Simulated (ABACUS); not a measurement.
**Band-structure run of K**

- system: K (Im-3m, 1 atom in the cell)
- method: Kohn-Sham DFT of a periodic cell, LDA-PW92, PseudoDojo NC SR 0.4.1 LDA standard, no spin polarisation (ABACUS 3.10.1)

The structure derives from a Materials Project entry. It belongs to a series of runs on one base structure; here: bands on the converged density.

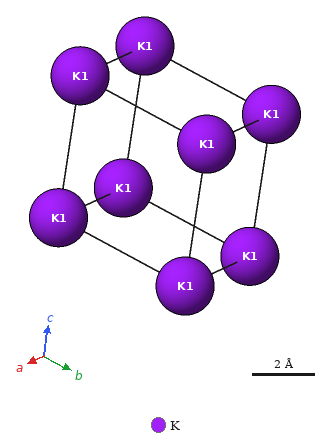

Figure 1. The structure (spheres-only view of the cell of the calculation, seen slightly off an axis; atoms are numbered from 1 in the order of the input).

**Input file**
```
INPUT_PARAMETERS
suffix              K
calculation         nscf
basis_type          pw
pseudo_dir          ./
symmetry            -1
dft_functional      LDA_X+LDA_C_PW
ecutwfc             73.0
pseudo_rcut         10
nspin               1
nbands              15
ks_solver           dav
smearing_method     fd
smearing_sigma      0.00367493
scf_thr             1e-08
scf_nmax            100
mixing_type         broyden
mixing_beta         0.7
init_chg            file
pw_diag_thr         1e-07
out_band            1
kpar                4
```

**File STRU**
```
ATOMIC_SPECIES
K 39.0983 K.upf

LATTICE_CONSTANT
1.8897261246

LATTICE_VECTORS
-2.6975585150 2.6975585150 2.6975585150
2.6975585150 -2.6975585150 2.6975585150
2.6975585150 2.6975585150 -2.6975585150

ATOMIC_POSITIONS
Direct

K
0.0
1
0.0000000000 0.0000000000 0.0000000000 1 1 1
```

**File KPT**
```
K_POINTS
8
Line
0.00000000 0.00000000 0.00000000 10 // G
0.50000000 -0.50000000 0.50000000 10 // H
0.00000000 0.00000000 0.50000000 10 // N
0.00000000 0.00000000 0.00000000 10 // G
0.25000000 0.25000000 0.25000000 10 // P
0.50000000 -0.50000000 0.50000000 1 // H
0.25000000 0.25000000 0.25000000 10 // P
0.00000000 0.00000000 0.50000000 1 // N
```

Machine: 4 threads of AMD EPYC (Zen 3), 16 GiB of memory available, shared host.

Launch command:
```bash
OMP_NUM_THREADS=1 mpirun -np 4 abacus > log
```

**Log**
```
ABACUS v3.10.1

               Atomic-orbital Based Ab-initio Computation at UStc

 ------------------------------------------------------------------------------------

 READING GENERAL INFORMATION
                           global_out_dir = OUT.K/
                           global_in_card = INPUT
                               pseudo_dir = ./
                              orbital_dir =
                                    DSIZE = 4
                                    GSIZE = 1

 READING UNITCELL INFORMATION
                                    ntype = 1
                  lattice constant (Bohr) = 1.88973
              lattice constant (Angstrom) = 1

 READING ATOM TYPE 1
                               atom label = K
                      L=0, number of zeta = 1
                      L=1, number of zeta = 1
                      L=2, number of zeta = 1
             number of atom for this type = 1

                        TOTAL ATOM NUMBER = 1
DIRECT COORDINATES
    atom                   x                   y                   z     mag                  vx                  vy                  vz
taud_K1            0.0000000000        0.0000000000        0.0000000000  0.0000        0.0000000000        0.0000000000        0.0000000000

                          Volume (Bohr^3) = 529.87
                             Volume (A^3) = 78.5185

 Lattice vectors: (Cartesian coordinate: in unit of a_0)
             -2.69756            +2.69756            +2.69756
             +2.69756            -2.69756            +2.69756
             +2.69756            +2.69756            -2.69756
 Reciprocal vectors: (Cartesian coordinate: in unit of 2 pi/a_0)
                   +0           +0.185353           +0.185353
            +0.185353                  +0           +0.185353
            +0.185353           +0.185353                  +0
 The esolver type has been set to : ksdft_pw

                PAO radial cut off (Bohr) = 10

 Read in pseudopotential file is K.upf
                     pseudopotential type = NC
          exchange-correlation functional = SLAPWNOGXNOGC
                 nonlocal core correction = 1
                        valence electrons = 9
                                     lmax = 2
                           number of zeta = 3
                     number of projectors = 6
                           L of projector = 0
                           L of projector = 0
                           L of projector = 1
                           L of projector = 1
                           L of projector = 2
                           L of projector = 2
 XC functional updated to : LDA_X+LDA_C_PW
          exchange-correlation functional = LDA_X+LDA_C_PW
     initial pseudo atomic orbital number = 5

 SETUP THE ELECTRONS NUMBER
             electron number of element K = 9
       total electron number of element K = 9
            AUTOSET number of electrons:  = 9
                           occupied bands = 5
                                   NBANDS = 15
                                   NLOCAL = 9

%%%%%%%%%%%%%%%%%%%%%%%%%%%%%%%%%%%%%%%%%%%%%%%%%%%%%%%%%%%%%%%%%%%%%%%%%%%%%%%%%%%%%%%%%%%%%%%%%%%%%%%%%%
 Warning: the number of valence electrons in pseudopotential > 1 for K: [Ar] 4s1
 Pseudopotentials with additional electrons can yield (more) accurate outcomes, but may be less efficient.
 If you're confident that your chosen pseudopotential is appropriate, you can safely ignore this warning.
%%%%%%%%%%%%%%%%%%%%%%%%%%%%%%%%%%%%%%%%%%%%%%%%%%%%%%%%%%%%%%%%%%%%%%%%%%%%%%%%%%%%%%%%%%%%%%%%%%%%%%%%%%

 SETUP THE PLANE WAVE BASIS
 energy cutoff for charge/potential (unit:Ry) = 292
            fft grid for charge/potential = [ 50, 50, 50 ]
                        fft grid division = [ 1, 1, 1 ]
        big fft grid for charge/potential = [ 50, 50, 50 ]
                                     nbxx = 125000
                                     nrxx = 125000

 SETUP PLANE WAVES FOR CHARGE/POTENTIAL
                    number of plane waves = 44411
                         number of sticks = 1693

 PARALLEL PW FOR CHARGE/POTENTIAL
     PROC   COLUMNS(POT)             PW
        1           1693          44411
 --------------- sum -------------------
        1           1693          44411
                            number of |g| = 354
                                  max |g| = 26.3851
                                  min |g| = 0

----------- Double Check Mixing Parameters Begin ------------
mixing_type: broyden
mixing_beta: 0.7
mixing_gg0: 1
mixing_gg0_min: 0.1
mixing_ndim: 8
----------- Double Check Mixing Parameters End ------------

 SETUP K-POINTS
                                    nspin = 1
                                   nkstot = 62
K-POINTS DIRECT COORDINATES
 KPOINTS    DIRECT_X    DIRECT_Y    DIRECT_Z  WEIGHT
       1  0.00000000  0.00000000  0.00000000  1.0000
       2  0.05000000 -0.05000000  0.05000000  1.0000
       3  0.10000000 -0.10000000  0.10000000  1.0000
       4  0.15000000 -0.15000000  0.15000000  1.0000
       5  0.20000000 -0.20000000  0.20000000  1.0000
       6  0.25000000 -0.25000000  0.25000000  1.0000
       7  0.30000000 -0.30000000  0.30000000  1.0000
       8  0.35000000 -0.35000000  0.35000000  1.0000
       9  0.40000000 -0.40000000  0.40000000  1.0000
      10  0.45000000 -0.45000000  0.45000000  1.0000
      11  0.50000000 -0.50000000  0.50000000  1.0000
      12  0.45000000 -0.45000000  0.50000000  1.0000
      13  0.40000000 -0.40000000  0.50000000  1.0000
      14  0.35000000 -0.35000000  0.50000000  1.0000
      15  0.30000000 -0.30000000  0.50000000  1.0000
      16  0.25000000 -0.25000000  0.50000000  1.0000
      17  0.20000000 -0.20000000  0.50000000  1.0000
      18  0.15000000 -0.15000000  0.50000000  1.0000
      19  0.10000000 -0.10000000  0.50000000  1.0000
      20  0.05000000 -0.05000000  0.50000000  1.0000
      21  0.00000000  0.00000000  0.50000000  1.0000
      22  0.00000000  0.00000000  0.45000000  1.0000
      23  0.00000000  0.00000000  0.40000000  1.0000
      24  0.00000000  0.00000000  0.35000000  1.0000
      25  0.00000000  0.00000000  0.30000000  1.0000
      26  0.00000000  0.00000000  0.25000000  1.0000
      27  0.00000000  0.00000000  0.20000000  1.0000
      28  0.00000000  0.00000000  0.15000000  1.0000
      29  0.00000000  0.00000000  0.10000000  1.0000
      30  0.00000000  0.00000000  0.05000000  1.0000
[... 32 further k points ...]

           k-point number in this process = 16
       minimum distributed K point number = 15

[... K-POINTS CARTESIAN COORDINATES: 16 rows ...]

[... K-POINTS DIRECT COORDINATES: 16 rows ...]

 SETUP PLANE WAVES FOR WAVE FUNCTIONS
     energy cutoff for wavefunc (unit:Ry) = 73
              fft grid for wave functions = [ 50, 50, 50 ]
                    number of plane waves = 6819
                         number of sticks = 483

 PARALLEL PW FOR WAVE FUNCTIONS
     PROC   COLUMNS(POT)             PW
        1            483           6819
 --------------- sum -------------------
        1            483           6819

 SETUP NONLOCAL PSEUDOPOTENTIALS IN PLANE WAVE BASIS
 K non-local projectors:
 projector 1 L=0
 projector 2 L=0
 projector 3 L=1
 projector 4 L=1
 projector 5 L=2
 projector 6 L=2
      TOTAL NUMBER OF NONLOCAL PROJECTORS = 18

 Init Non-Local PseudoPotential table :
 Init Non-Local-Pseudopotential done.

                                     npwx = 5614

 Make real space PAO into reciprocal space.
       max mesh points in Pseudopotential = 1001
     dq(describe PAO in reciprocal space) = 0.01
                                    max q = 1030

 number of pseudo atomic orbitals for K is 3
WARNING: norm of atomic wavefunction # 3 of atomic type K is 0.991931, renormalized

 -------------------------------------------
 NONSELF-CONSISTENT
 -------------------------------------------
                                 init_chg = file
 try to read charge from file
 Read in the charge density: OUT.K//K-CHARGE-DENSITY.restart

 PW ALGORITHM --------------- ION=   1  ELEC=   1--------------------------------

 k(1/62) Iter steps (avg)=13 threshold=1e-07

 k(2/62) Iter steps (avg)=13 threshold=1e-07

 k(3/62) Iter steps (avg)=16 threshold=1e-07

 k(4/62) Iter steps (avg)=18 threshold=1e-07

 k(5/62) Iter steps (avg)=15 threshold=1e-07
 k(6/62) Iter steps (avg)=14 threshold=1e-07

 k(7/62) Iter steps (avg)=14 threshold=1e-07

 k(8/62) Iter steps (avg)=13 threshold=1e-07
 k(9/62) Iter steps (avg)=14 threshold=1e-07

 k(10/62) Iter steps (avg)=13 threshold=1e-07
 k(11/62) Iter steps (avg)=14 threshold=1e-07
 k(12/62) Iter steps (avg)=13 threshold=1e-07
 k(13/62) Iter steps (avg)=14 threshold=1e-07
 k(14/62) Iter steps (avg)=14 threshold=1e-07
 k(15/62) Iter steps (avg)=14 threshold=1e-07
 k(16/62) Iter steps (avg)=13 threshold=1e-07
[... levels at 16 k points of this process ...]

 Density error is 0.00000000000
                          Error Threshold = 1.00000000000e-07
----------------------------------------------------------
     Energy           Rydberg                 eV
----------------------------------------------------------
 E_KohnSham     -59.8465362553       -814.2538986357
 E_KS(sigma->0) -59.8461988460       -814.2493079461
 E_Harris       -59.8465362553       -814.2538986357
 E_band         -10.7328194347       -146.0274999169
 E_one_elec     -38.0912667359       -518.2582716463
 E_Hartree      19.4779718419        265.0114025330
 E_xc           -12.3194306323       -167.6144527152
 E_Ewald        -28.9131359103       -393.3833954279
 E_entropy(-TS) -0.0006748187        -0.0091813792
 E_descf        0.0000000000         0.0000000000
 E_exx          0.0000000000         0.0000000000
 E_Fermi        0.1384246255         1.8833636506
----------------------------------------------------------

 charge density convergence is achieved
 final etot is -814.25389864 eV
 EFERMI = 1.8833636506 eV

 STATE ENERGY(eV) AND OCCUPATIONS    NSPIN == 1
 1/16 kpoint (Cartesian) = 0.0000 0.0000 0.0000 (5481 pws)
       1       -30.5632      0.0322581
       2       -14.2051      0.0322581
       3       -14.2051      0.0322581
       4       -14.2051      0.0322581
       5      -0.719403      0.0322581
       6        5.44496    3.74131e-33
       7        5.44496    3.74131e-33
       8        5.44496    3.74131e-33
       9        6.32731    8.11000e-41
      10        6.32731    8.11000e-41
      11        9.13499    3.32496e-65
      12        9.13499    3.32496e-65
      13        9.13499    3.32495e-65
      14        10.6440    2.59640e-78
      15        10.6440    2.59639e-78

 2/16 kpoint (Cartesian) = 0.0000 0.018535 0.0000 (5509 pws)
       1       -30.5631      0.0322581
       2       -14.2069      0.0322581
       3       -14.2061      0.0322581
       4       -14.2061      0.0322581
       5      -0.660049      0.0322581
       6        5.38108    1.34233e-32
       7        5.38108    1.34233e-32
       8        5.47995    1.85807e-33
       9        6.14140    3.34053e-39
      10        6.37398    3.18872e-41
      11        9.27184    2.15339e-66
      12        9.27835    1.89069e-66
      13        9.27835    1.89068e-66
      14        10.0836    1.91527e-73
      15        10.5315    2.46481e-77

 3/16 kpoint (Cartesian) = 0.0000 0.037071 0.0000 (5554 pws)
       1       -30.5626      0.0322581
       2       -14.2119      0.0322581
       3       -14.2088      0.0322581
       4       -14.2088      0.0322581
       5      -0.483603      0.0322581
       6        5.22200    3.23293e-31
       7        5.22200    3.23293e-31
       8        5.58363    2.33608e-34
       9        5.70159    2.20784e-35
      10        6.50541    2.30152e-42
      11        9.11810    4.66094e-65
      12        9.55712    7.16516e-69
      13        9.65270    1.05926e-69
      14        9.65270    1.05923e-69
      15        10.2545    6.28012e-75

 4/16 kpoint (Cartesian) = 0.0000 0.055606 0.0000 (5558 pws)
       1       -30.5620      0.0322581
       2       -14.2190      0.0322581
       3       -14.2131      0.0322581
       4       -14.2131      0.0322581
       5      -0.194864      0.0322581
       6        5.03047    1.48999e-29
       7        5.03047    1.48999e-29
       8        5.17707    7.94106e-31
       9        5.75190    8.07163e-36
      10        6.67913    7.13073e-44
      11        8.18070    6.46634e-57
      12        9.71489    3.05387e-70
      13        9.71489    3.05387e-70
      14        9.83191    2.94050e-71
      15        10.3614    7.40817e-76

 5/16 kpoint (Cartesian) = 0.0000 0.074141 0.0000 (5570 pws)
       1       -30.5611      0.0322581
       2       -14.2267      0.0322581
       3       -14.2186      0.0322581
       4       -14.2186      0.0322581
       5       0.198223      0.0322581
       6        4.66001    2.46039e-26
       7        4.85548    4.93393e-28
       8        4.85548    4.93393e-28
       9        5.97720    8.91244e-38
      10        6.66894    8.74219e-44
      11        7.56187    1.53369e-51
      12        9.27636    1.96746e-66
      13        9.27636    1.96746e-66
      14        10.0523    3.58419e-73
      15        11.0388    9.66862e-82

 6/16 kpoint (Cartesian) = 0.0000 0.092676 0.0000 (5566 pws)
       1       -30.5602      0.0322581
       2       -14.2337      0.0322581
       3       -14.2249      0.0322581
       4       -14.2249      0.0322581
       5       0.684099      0.0322581
       6        4.19279    2.81346e-22
       7        4.72332    6.93523e-27
       8        4.72332    6.93523e-27
       9        6.13200    4.03115e-39
      10        6.24742    4.00760e-40
      11        7.58744    9.19754e-52
      12        8.80339    2.52394e-62
      13        8.80339    2.52393e-62
      14        10.2276    1.07569e-74
      15        11.8147    1.76237e-88

[... levels at 10 further k points ...]

 --------------------------------------------
 !FINAL_ETOT_IS -814.2538986357005 eV
 --------------------------------------------

 Output bands in file: OUT.K/BANDS_1.dat
```

**Standard output**
```
ABACUS
v3.10.1

               Atomic-orbital Based Ab-initio Computation at UStc

 dft_functional readin is: LDA_X+LDA_C_PW
 dft_functional in pseudopot file is: SLAPWNOGXNOGC
 Please make sure this is what you need

%%%%%%%%%%%%%%%%%%%%%%%%%%%%%%%%%%%%%%%%%%%%%%%%%%%%%%%%%%%%%%%%%%%%%%%%%%%%%%%%%%%%%%%%%%%%%%%%%%%%%%%%%
 Warning: the number of valence electrons in pseudopotential > 1 for K: [Ar] 4s1
 Pseudopotentials with additional electrons can yield (more) accurate outcomes, but may be less efficient.
 If you're confident that your chosen pseudopotential is appropriate, you can safely ignore this warning.
%%%%%%%%%%%%%%%%%%%%%%%%%%%%%%%%%%%%%%%%%%%%%%%%%%%%%%%%%%%%%%%%%%%%%%%%%%%%%%%%%%%%%%%%%%%%%%%%%%%%%%%%%

 UNIFORM GRID DIM        : 50 * 50 * 50
 UNIFORM GRID DIM(BIG)   : 50 * 50 * 50
func,idLDA_X 1
func,idLDA_C_PW 12
 ---------------------------------------------------------
 ---------------------------------------------------------
 SPIN    KPOINTS         PROCESSORS  THREADS
 1       62              4           4
 ---------------------------------------------------------
 Use plane wave basis
 ---------------------------------------------------------
 ELEMENT NATOM       XC
 K       1
 ---------------------------------------------------------
 Initial plane wave basis and FFT box
 ---------------------------------------------------------
 -------------------------------------------
 NONSELF-CONSISTENT :
 -------------------------------------------
 START CHARGE      : file
 ITER       ETOT/eV          EDIFF/eV         DRHO     TIME/s
 DA1     -8.14253899e+02   0.00000000e+00   0.0000e+00  13.64
```

**Results in brief**

- outcome: converged
- space group (tolerance 0.01 Å): Im-3m (229)
- electrons treated: 9
- Fermi energy of the self-consistent step: 1.372 eV
- wall time: 16 s (CPU time 59 s)
- peak memory: 0.44 GiB
